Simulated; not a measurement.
# AlH2F: a trial structure relaxed

The task: take a trial cell of AlH2F to zero force and stress.

Program: an electronic-structure code. Level of theory: DFT PBE, scalar-relativistic, plane waves, PAW. These are calculated values, not measurements.

## 1. The structure to begin with

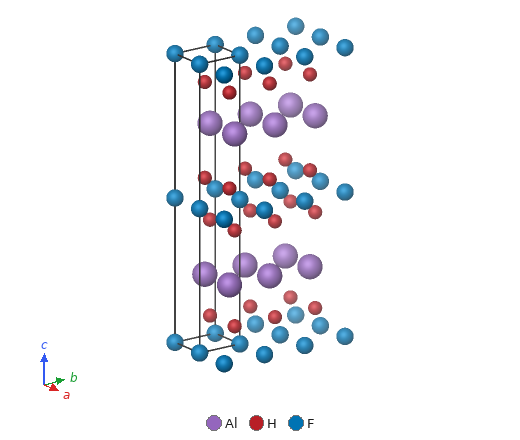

The starting structure, seen slightly off an axis (aluminium purple, hydrogen red, fluorine blue). 2×3×1 cells are drawn. Atoms on the faces are drawn again on the opposite ones.

Structure file:

```xyz
8
Lattice="2.7775 0.0000 0.0000 -1.3888 2.4054 0.0000 0.0000 0.0000 12.4329" Properties=species:S:1:pos:R:3 pbc="T T T"
Al    0.0000    1.6036    9.3247
Al    1.3888    0.8018    3.1082
H     0.0000    1.6036    1.0445
H     1.3888    0.8018    7.2610
H     1.3888    0.8018   11.3884
H     0.0000    1.6036    5.1719
F     0.0000    0.0000    0.0000
F     0.0000    0.0000    6.2165
```

A structure generator made this guess: species swapped into a database cell of Ti2AlC (P6_3/mmc, No. 194), with H on the Ti sites and F on the C sites. Its size is a rough estimate.

## 2. A first look at the guess

input.yaml reads:

```yaml
crystal:
  lattice:
    - [2.77751261, 0.0, 0.0]
    - [-1.3887563, 2.40539648, 0.0]
    - [0.0, 0.0, 12.4329105]
  atoms:
    - { symbol: Al, position: [0.33333333, 0.66666667, 0.75] }
    - { symbol: Al, position: [0.66666667, 0.33333333, 0.25] }
    - { symbol: H, position: [0.33333333, 0.66666667, 0.08401311] }
    - { symbol: H, position: [0.66666667, 0.33333333, 0.58401311] }
    - { symbol: H, position: [0.66666667, 0.33333333, 0.91598689] }
    - { symbol: H, position: [0.33333333, 0.66666667, 0.41598689] }
    - { symbol: F, position: [0.0, 0.0, 0.0] }
    - { symbol: F, position: [0.0, 0.0, 0.5] }
basis:
  ecutwfc: 420
kpoints:
  mp_grid: { grid: [6, 6, 2] }
hamiltonian:
  xc: pbe
scf:
  occupations: { method: gaussian, width: 0.1 }
  lower_state_search: "off"
output:
  forces: true
  stress: true
  eigenvalues: true
```

On the command line:

```bash
$ dft run input.yaml --threads 1 --pin off --max-ram 2560MiB --backend cpu --events-out ev --progress --plain --runs-dir out
```

What it wrote, shortened:

```text
[...]
SCF converged after 6 iterations
Free energy (F): -2746.211135 eV
[...]
E sigma→0 (E₀):  -2746.203588 eV
Entropy (-TS):   -0.015094 eV (-1.887 meV/atom)
Fermi energy:    2.930932 eV
[...]
--- Forces (eV/Å), atoms counted from 1 ---
  atom   1  Al     0.00000000     0.00000000     0.00000000
  atom   2  Al    -0.00000000    -0.00000000     0.00000000
  atom   3  H      0.00000000     0.00000000     0.26344351
  atom   4  H     -0.00000000    -0.00000000     0.26344351
  atom   5  H     -0.00000000    -0.00000000    -0.26344351
  atom   6  H      0.00000000     0.00000000    -0.26344351
  atom   7  F      0.00000000     0.00000000     0.00000000
  atom   8  F      0.00000000     0.00000000     0.00000000
[...]
--- Stress (GPa, compression-positive) ---
       -8.417475      -0.000000       0.000000
       -0.000000      -8.417475       0.000000
        0.000000       0.000000     -20.920541
  P = ⅓ Tr σ = -12.5852 GPa (-125.852 kbar)
--- Band table (eV; the first three rows and the last of 14) ---
  k-point 0: bands = ["-19.5956", "-19.5950", "-5.9947", "-5.6895", "-3.5395", "-1.9622", "-1.2422", "0.4456", "0.4456", "0.4456", "0.4456", "1.9182", "1.9991", "5.1044", "6.9708", "8.9938", "13.7470", "15.1201", "16.7512", "16.7512"]
[...]
```

Run time: 1.5 s. Hardware: 1 thread of Intel Xeon Platinum 8259CL at 2.50GHz (Skylake/Cascade Lake), shared host; peak memory 0.38 GiB.

Read-out: pressure -12.6 GPa, largest force 0.26 eV/Å, gap on this mesh none (metal). A guess like this is first relaxed loosely on the coarse mesh.

## 3. Spin check on a coarse mesh

input.yaml: that of step 2 with these lines changed.

```diff
@@ -12,4 +12,4 @@
     - { symbol: H, position: [0.33333333, 0.66666667, 0.41598689] }
-    - { symbol: F, position: [0.0, 0.0, 0.0] }
-    - { symbol: F, position: [0.0, 0.0, 0.5] }
+    - { symbol: F, position: [0.0, 0.0, 0.0], spin: 1.0 }
+    - { symbol: F, position: [0.0, 0.0, 0.5], spin: 1.0 }
 basis:
@@ -27 +27,4 @@
   eigenvalues: true
+  populations: true
+magnetization:
+  spin_polarized: true
```

On the command line:

```bash
$ dft run input.yaml --threads 1 --pin off --max-ram 2560MiB --backend cpu --events-out ev --progress --plain --runs-dir out
```

What it wrote, shortened:

```text
[...]
SCF converged after 17 iterations
Magnetization: 0.0000 μB (12.0000 up, 12.0000 down)
Absolute magnetization: 0.0000 μB (∫|ρ↑−ρ↓|, with the PAW one-centre terms)
Spin contamination: 0.0000 ħ² per cell (⟨S²⟩ above its minimum at these occupations)
[...]
Free energy (F): -2746.211135 eV
[...]
E sigma→0 (E₀):  -2746.203588 eV
Entropy (-TS):   -0.015094 eV (-1.887 meV/atom)
Fermi energy:    2.930948 eV
[...]
--- Löwdin populations: 8 sites ---
  site symbol       q [e]    m [muB]
     0     Al      2.9038     0.0000
     1     Al      2.9038     0.0000
     2      H      0.7813    -0.0000
     3      H      0.7813    -0.0000
     4      H      0.7813    -0.0000
     5      H      0.7813    -0.0000
     6      F      7.4254    -0.0000
     7      F      7.4254    -0.0000
  spilling = 0.009016 (of n_electrons = 24.000000)
```

It took 5.3 s on 1 thread of Intel Xeon Platinum 8259CL at 2.50GHz (Skylake/Cascade Lake), shared host; peak memory 0.4 GiB.

By site:

```csv
atom,Löwdin electrons
Al1,2.90
Al2,2.90
H3,0.78
H4,0.78
H5,0.78
H6,0.78
F7,7.43
F8,7.43
```

The Löwdin counts miss 0.22 of the 24 electrons, which the atomic orbitals do not span, so they are no charges.

The same cell is solved with trial moments on F. The largest site moment that stays is 0.00 μB and the cell's total 0.00 μB. The workflow keeps spin only above 0.25 μB on a site, so the next run goes without spin.

(Part 1 of 4 ends here.)
